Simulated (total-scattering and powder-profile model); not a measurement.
# MnBi₂Se₄: the same G(r) from short and from long data

MnBi₂Se₄ (space group C2/m, No. 12), with a = 13.325 Å, b = 4.079 Å, c = 15.466 Å and β = 115.4° (computed by DFT). G(r) was computed from the structure for X-rays, with the data cut at Q = 8 and 16 Å⁻¹.

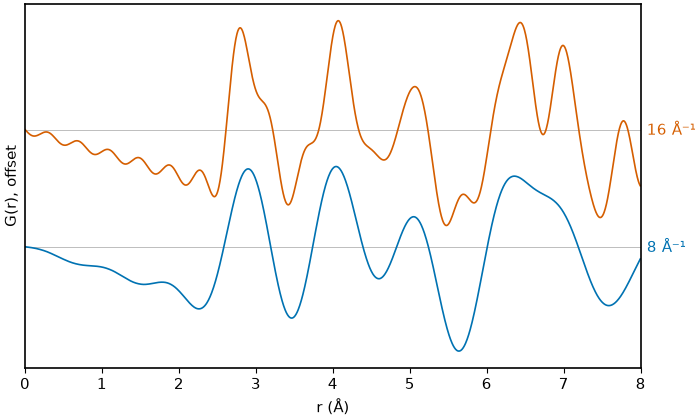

Two distances can be told apart only if they differ by about π/Q_max, which is 0.39 Å at 8 Å⁻¹ and 0.20 Å at 16 Å⁻¹. Thermal motion sets another limit: the pairs at the first distance alone give a peak about 0.23 Å wide, however far the data go. The cut also leaves ripples around every peak, with a period of about 2π/Q_max, 0.79 Å in the lowest curve. They are no distances, though they look like small peaks. Whether MnBi₂Se₄ takes this structure at room conditions isn't tested here.
